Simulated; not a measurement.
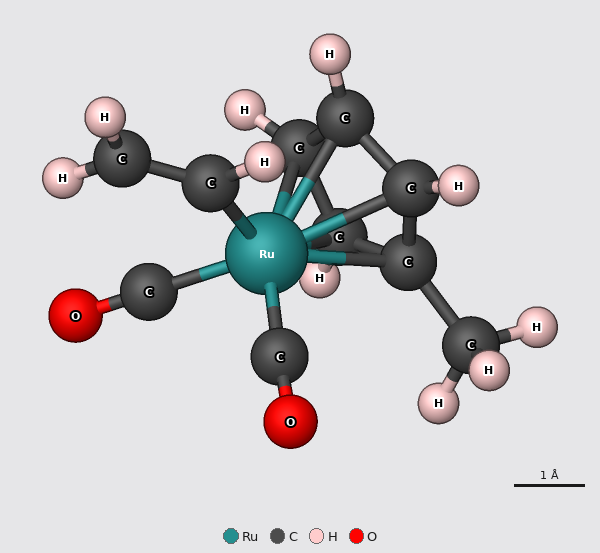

**Figure 1.** The input geometry (ball-and-stick view, seen at a tilt). Sticks mark near contacts. Bond lengths as drawn: C–C 1.35 to 1.50 Å, C–H 1.10 to 1.11 Å, C–O 1.17 Å and C–Ru 1.85 to 2.31 Å.

# Geometry relaxation of C₁₀H₁₀O₂Ru (part 1 of 2)

System: C₁₀H₁₀O₂Ru (Ru(C5H4Me)(CO)2(vinyl)), multiplicity 3.
Method: UKS PBE-D4/def2-SVP.

The geometry: PBE-D4/def2-SVP start. Figures and captions count atoms from 1; the log counts them from 0 in places.

**Log**
```
Functional definition: PBE
  name "PBE"
  cite "Perdew, Burke & Ernzerhof, Phys. Rev. Lett. 77, 3865 (1996) doi:10.1103/PhysRevLett.77.3865"
  parent pbe
  parameter kappa = 0.804
  parameter beta = 0.06672455060314922
  exchange = pbe_x(kappa = kappa, mu = beta*pi^2/3)
  correlation = pbe_c(beta = beta)
these checks for a lower state are left out or cut short: stability, starts, cluster_reference, orbital_swaps, neighbouring_geometries, increment
2745 factors; their error is unknown
mean field evaluation 1: about -17157.5858 eV, gradient 6.4e1 eV
mean field evaluation 2: about -17045.9582 eV, gradient 1.4e2 eV
mean field evaluation 4: about -17164.9004 eV, gradient 5.7e1 eV
mean field evaluation 8: about -17179.8737 eV, gradient 7.6e0 eV
mean field evaluation 16: about -17180.1667 eV, gradient 7.1e-2 eV
mean field evaluation 32: about -17180.0497 eV, gradient 9.1e-4 eV
mean field -17180.04973301 eV, -631.3551826323 hartree, gradient 5.6e-6 eV, S^2 2.007423; 0 other end points of the search recorded, 0 dependent functions left out
the calculation of the forces begins
reference -17180.04979891 eV, -631.3551850538 hartree; 52, 50 occupied and 197, 199 virtual orbitals, 2745 factors
relax step   1: F+E_penalty+E_count = -17180.86205244 eV  Δ(F+E_penalty+E_count) = +0.000e0 eV  max|allowed force component| = 3.394e0 eV/Å  Δτ_max = 0.0000 Å  (39 SCF iters, accepted)
these checks for a lower state are left out or cut short: stability, starts, cluster_reference, orbital_swaps, neighbouring_geometries, increment
2745 factors; their error is unknown
mean field -17180.95885331 eV, -631.3885921870 hartree, gradient 2.6e-6 eV, S^2 2.009501; 0 other end points of the search recorded, 0 dependent functions left out
[... from here on the field's lines of each further geometry are left out, up to the last ...]
relax step   2: F+E_penalty+E_count = -17181.75910329 eV  Δ(F+E_penalty+E_count) = -8.971e-1 eV  max|allowed force component| = 1.320e0 eV/Å  Δτ_max = 0.1972 Å  (36 SCF iters, accepted)
relax step   3: F+E_penalty+E_count = -17181.82279773 eV  Δ(F+E_penalty+E_count) = -6.369e-2 eV  max|allowed force component| = 1.528e0 eV/Å  Δτ_max = 0.1942 Å  (36 SCF iters, accepted)
relax step   4: F+E_penalty+E_count = -17182.01729905 eV  Δ(F+E_penalty+E_count) = -1.945e-1 eV  max|allowed force component| = 7.654e-1 eV/Å  Δτ_max = 0.1155 Å  (30 SCF iters, accepted)
relax step   5: F+E_penalty+E_count = -17182.14751173 eV  Δ(F+E_penalty+E_count) = -1.302e-1 eV  max|allowed force component| = 8.020e-1 eV/Å  Δτ_max = 0.1935 Å  (36 SCF iters, accepted)
relax step   6: F+E_penalty+E_count = -17182.19188657 eV  Δ(F+E_penalty+E_count) = -4.437e-2 eV  max|allowed force component| = 6.237e-1 eV/Å  Δτ_max = 0.1447 Å  (30 SCF iters, accepted)
relax step   7: F+E_penalty+E_count = -17182.21542420 eV  Δ(F+E_penalty+E_count) = -2.354e-2 eV  max|allowed force component| = 4.757e-1 eV/Å  Δτ_max = 0.1281 Å  (29 SCF iters, accepted)
relax step   8: F+E_penalty+E_count = -17182.22451272 eV  Δ(F+E_penalty+E_count) = -9.089e-3 eV  max|allowed force component| = 2.383e-1 eV/Å  Δτ_max = 0.0474 Å  (28 SCF iters, accepted)
relax step   9: F+E_penalty+E_count = -17182.23457142 eV  Δ(F+E_penalty+E_count) = -1.006e-2 eV  max|allowed force component| = 1.014e-1 eV/Å  Δτ_max = 0.1236 Å  (29 SCF iters, accepted)
relax step  10: F+E_penalty+E_count = -17182.24193375 eV  Δ(F+E_penalty+E_count) = -7.362e-3 eV  max|allowed force component| = 1.312e-1 eV/Å  Δτ_max = 0.1434 Å  (29 SCF iters, accepted)
relax step  11: F+E_penalty+E_count = -17182.24775956 eV  Δ(F+E_penalty+E_count) = -5.826e-3 eV  max|allowed force component| = 1.495e-1 eV/Å  Δτ_max = 0.1618 Å  (29 SCF iters, accepted)
relax step  12: F+E_penalty+E_count = -17182.25395350 eV  Δ(F+E_penalty+E_count) = -6.194e-3 eV  max|allowed force component| = 1.617e-1 eV/Å  Δτ_max = 0.0628 Å  (29 SCF iters, accepted)
relax step  13: F+E_penalty+E_count = -17182.25745909 eV  Δ(F+E_penalty+E_count) = -3.506e-3 eV  max|allowed force component| = 3.634e-1 eV/Å  Δτ_max = 0.0677 Å  (29 SCF iters, accepted)
relax step  14: F+E_penalty+E_count = -17182.26031033 eV  Δ(F+E_penalty+E_count) = -2.851e-3 eV  max|allowed force component| = 2.849e-1 eV/Å  Δτ_max = 0.0367 Å  (27 SCF iters, accepted)
relax step  15: F+E_penalty+E_count = -17182.26225567 eV  Δ(F+E_penalty+E_count) = -1.945e-3 eV  max|allowed force component| = 1.165e-1 eV/Å  Δτ_max = 0.0449 Å  (25 SCF iters, accepted)
relax step  16: F+E_penalty+E_count = -17182.26442534 eV  Δ(F+E_penalty+E_count) = -2.170e-3 eV  max|allowed force component| = 1.144e-1 eV/Å  Δτ_max = 0.0781 Å  (25 SCF iters, accepted)
relax step  17: F+E_penalty+E_count = -17182.26632480 eV  Δ(F+E_penalty+E_count) = -1.899e-3 eV  max|allowed force component| = 1.870e-1 eV/Å  Δτ_max = 0.0683 Å  (25 SCF iters, accepted)
relax step  18: F+E_penalty+E_count = -17182.26909226 eV  Δ(F+E_penalty+E_count) = -2.767e-3 eV  max|allowed force component| = 1.841e-1 eV/Å  Δτ_max = 0.0520 Å  (26 SCF iters, accepted)
relax step  19: F+E_penalty+E_count = -17182.26962360 eV  Δ(F+E_penalty+E_count) = -5.313e-4 eV  max|allowed force component| = 3.003e-1 eV/Å  Δτ_max = 0.1243 Å  (26 SCF iters, accepted)
relax step  20: F+E_penalty+E_count = -17182.27482289 eV  Δ(F+E_penalty+E_count) = -5.199e-3 eV  max|allowed force component| = 2.052e-1 eV/Å  Δτ_max = 0.0542 Å  (25 SCF iters, accepted)
relax step  21: F+E_penalty+E_count = -17182.26532295 eV  Δ(F+E_penalty+E_count) = +9.500e-3 eV  max|allowed force component| = 4.097e-1 eV/Å  Δτ_max = 0.0834 Å  (29 SCF iters, rejected (line search))
relax step  22: F+E_penalty+E_count = -17182.27884890 eV  Δ(F+E_penalty+E_count) = -4.026e-3 eV  max|allowed force component| = 1.048e-1 eV/Å  Δτ_max = 0.0417 Å  (25 SCF iters, accepted)
relax step  23: F+E_penalty+E_count = -17182.28256776 eV  Δ(F+E_penalty+E_count) = -3.719e-3 eV  max|allowed force component| = 6.553e-2 eV/Å  Δτ_max = 0.0694 Å  (25 SCF iters, accepted)
relax step  24: F+E_penalty+E_count = -17182.28413771 eV  Δ(F+E_penalty+E_count) = -1.570e-3 eV  max|allowed force component| = 9.346e-2 eV/Å  Δτ_max = 0.0659 Å  (25 SCF iters, accepted)
relax step  25: F+E_penalty+E_count = -17182.28544835 eV  Δ(F+E_penalty+E_count) = -1.311e-3 eV  max|allowed force component| = 5.930e-2 eV/Å  Δτ_max = 0.0391 Å  (25 SCF iters, accepted)
relax step  26: F+E_penalty+E_count = -17182.28660557 eV  Δ(F+E_penalty+E_count) = -1.157e-3 eV  max|allowed force component| = 3.310e-2 eV/Å  Δτ_max = 0.0498 Å  (25 SCF iters, accepted)
relax step  27: F+E_penalty+E_count = -17182.28668195 eV  Δ(F+E_penalty+E_count) = -7.638e-5 eV  max|allowed force component| = 6.924e-2 eV/Å  Δτ_max = 0.0564 Å  (25 SCF iters, accepted)
the calculation of the forces begins
reference -17181.47505717 eV, -631.4075623290 hartree; 52, 50 occupied and 197, 199 virtual orbitals, 2745 factors
relax step  28: F+E_penalty+E_count = -17182.28715762 eV  Δ(F+E_penalty+E_count) = -4.757e-4 eV  max|allowed force component| = 3.168e-2 eV/Å  Δτ_max = 0.0122 Å  (27 SCF iters, accepted)
these checks for a lower state are left out or cut short: stability, starts, cluster_reference, orbital_swaps, neighbouring_geometries, increment
2745 factors; their error is unknown
mean field -17181.47487517 eV, -631.4075556405 hartree, gradient 1.3e-6 eV, S^2 2.012516; 0 other end points of the search recorded, 0 dependent functions left out
the calculation of the forces begins
reference -17181.47493762 eV, -631.4075579357 hartree; 52, 50 occupied and 197, 199 virtual orbitals, 2745 factors
relax step  29: F+E_penalty+E_count = -17182.28719138 eV  Δ(F+E_penalty+E_count) = -3.376e-5 eV  max|allowed force component| = 2.816e-2 eV/Å  Δτ_max = 0.0050 Å  (19 SCF iters, accepted)
```

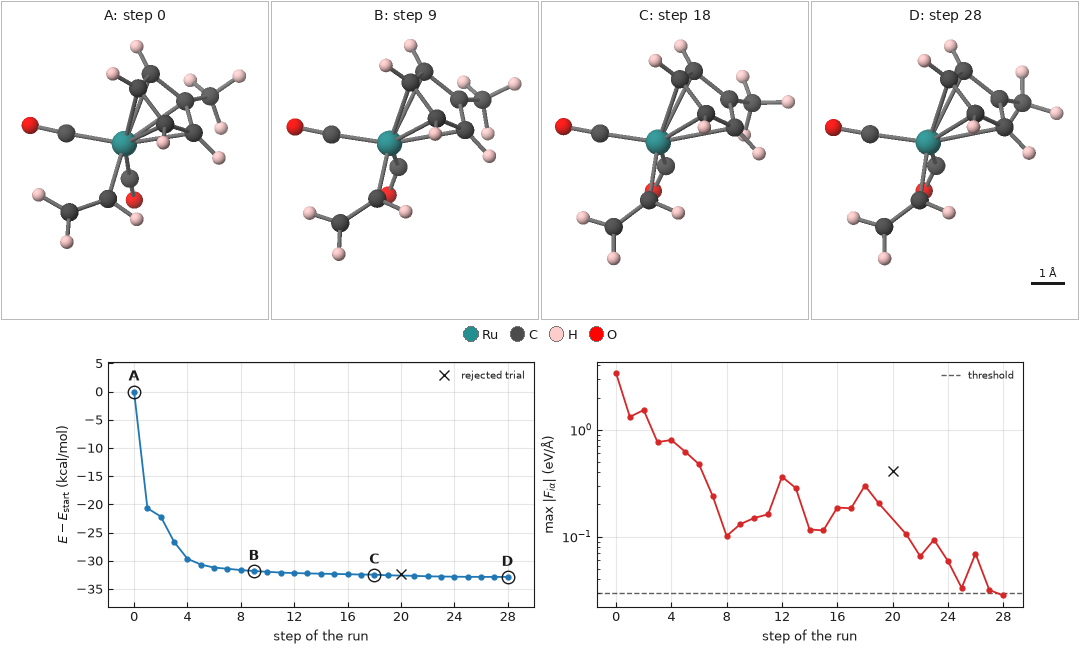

**Figure 2.** Frames of the relaxation (ball-and-stick view, seen at a tilt) above the curves, on which the letters mark them (the first geometry is step 0 here and step 1 in the log).

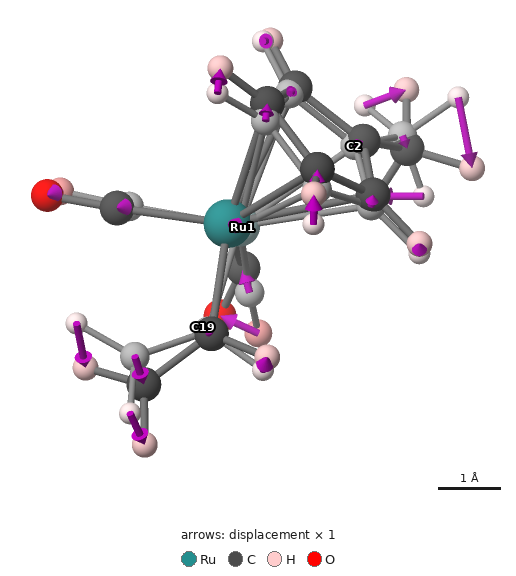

**Figure 3.** Start (faint) and end (solid) with the displacements as pink arrows, at true length (ball-and-stick view, seen at a tilt). The two geometries are laid on each other by the best rigid fit. The largest move after the best rigid fit is that of H9, 1.17 Å. Largest moves by element: H 1.17 Å, O 0.69 Å, C 0.61 Å, Ru 0.38 Å. Distances before and after: Ru1–C2 2.306 → 2.637 Å, Ru1–C4 2.299 → 2.474 Å, Ru1–C7 2.279 → 2.453 Å, Ru1–C15 1.854 → 2.004 Å. Among the angles that change: Ru1–C15–O16 177.9° → 146.3°, Ru1–C7–C2 72.5° → 80.7°, Ru1–C4–C2 72.1° → 80.2°. The energy falls by 32.9 kcal/mol in 28 geometry steps. Largest force component: 3.4 eV/Å at the start, 0.028 eV/Å at the end. The line search rejected the trial step at point 20 (counted from 0) and went back. (Atoms are counted from 1 in the order of the input.)

```
Total energy: -17182.28725383 eV, -631.4374100058 hartree
Atom 0 at    -0.524120     0.017675    -0.480548 Å, force    -0.005189     0.005230     0.001401 eV/Å
Atom 1 at     0.983195     0.678231     1.579788 Å, force    -0.001582    -0.006500    -0.000389 eV/Å
Atom 2 at     2.376283     1.191240     1.460906 Å, force    -0.012317    -0.005715     0.004449 eV/Å
Atom 3 at    -0.216000     1.450505     1.512885 Å, force    -0.001534     0.004764    -0.004354 eV/Å
Atom 4 at    -1.344329     0.564464     1.583390 Å, force     0.000546     0.004784    -0.001086 eV/Å
Atom 5 at    -0.835624    -0.783292     1.653783 Å, force     0.003497    -0.001472    -0.001038 eV/Å
Atom 6 at     0.588986    -0.708959     1.581394 Å, force    -0.000031    -0.001987     0.003160 eV/Å
Atom 7 at     2.686747     1.196908     0.388718 Å, force     0.003193     0.000556    -0.007323 eV/Å
Atom 8 at     3.095656     0.554131     2.010965 Å, force     0.008728    -0.005569     0.003347 eV/Å
Atom 9 at     2.462331     2.229146     1.835173 Å, force     0.003225     0.009480     0.004001 eV/Å
Atom 10 at    -0.266706     2.545792     1.468350 Å, force    -0.001331    -0.000751    -0.001105 eV/Å
Atom 11 at    -2.397280     0.862790     1.656409 Å, force     0.000254     0.001424     0.003653 eV/Å
Atom 12 at    -1.434833    -1.696556     1.757394 Å, force    -0.000364    -0.000650    -0.000483 eV/Å
Atom 13 at     1.277723    -1.563233     1.610999 Å, force     0.000666    -0.000957     0.001321 eV/Å
Atom 14 at     1.094660     0.594355    -1.510628 Å, force     0.005825     0.001274    -0.024996 eV/Å
Atom 15 at     1.606349     0.666803    -2.563700 Å, force    -0.007832    -0.000547     0.021029 eV/Å
Atom 16 at    -1.602765     0.960101    -1.642374 Å, force    -0.000073    -0.005722    -0.000236 eV/Å
Atom 17 at    -2.282464     1.595255    -2.349891 Å, force    -0.001346     0.000087     0.001913 eV/Å
Atom 18 at    -0.732913    -1.695533    -1.466754 Å, force     0.026385    -0.000897    -0.007341 eV/Å
Atom 19 at    -1.246380    -1.951666    -2.708593 Å, force    -0.028161    -0.010043     0.012483 eV/Å
Atom 20 at    -0.355179    -2.577597    -0.903714 Å, force    -0.010429     0.006086    -0.000135 eV/Å
Atom 21 at    -1.638049    -1.151689    -3.358677 Å, force     0.006974     0.002408    -0.005966 eV/Å
Atom 22 at    -1.295308    -2.978858    -3.115254 Å, force     0.010893     0.004717    -0.002305 eV/Å
Dipole moment:     0.036284    -0.226794     0.616031 e Å
Checks for a lower state left out: stability, starts, cluster_reference, orbital_swaps, neighbouring_geometries, increment
```

Cost: the PBE-D4/def2-SVP relaxation behind this (23 atoms in its input) took 4.1 min on 4 threads of Arm Neoverse V2. The command was `dft run in.yaml --threads 4 --pin off --events-out ev --progress --plain --max-ram 6963MiB`. The host was shared, and the program was a development build.
